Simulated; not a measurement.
# Ta₂Cd₂O₇: crystal structure

Ta₂Cd₂O₇ in the cubic space group Fd3̄m; a = 10.376 Å. The picture shows the structure after relaxing cell and atoms with PBEsol.

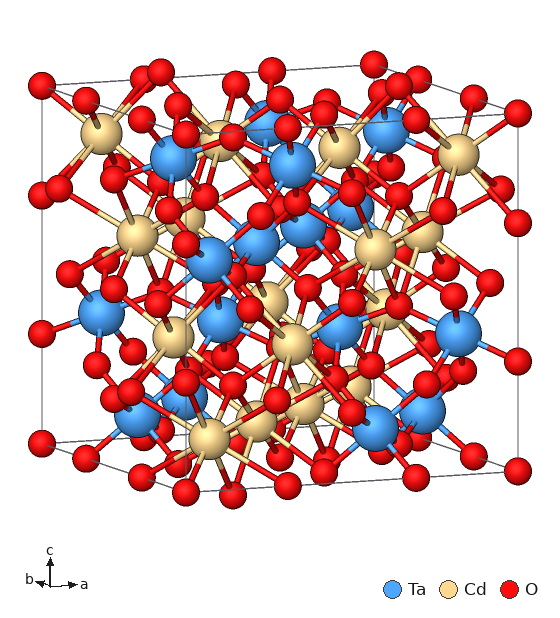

Thin lines mark the conventional cell. Atoms beyond the cell are drawn where they complete the neighbours of those inside.

Around each Ta lie six O, at the corners of an octahedron, 1.97 Å away. Around each Cd lie eight O, two at 2.25 Å and six at 2.63 Å. The TaO₆ octahedra share corners with one another. Taken together, the bonds run through the whole crystal in three dimensions.

The conventional cell holds 8 formula units in 1117.1 Å³, which makes a density of 8.31 g/cm³.

Measured cost: 32 s on 8 threads of Arm Neoverse V2, shared host (cell relaxation, PBEsol, Ta2Cd2O7, 22 atoms, k-mesh 6×6×6, cutoff 420 eV).
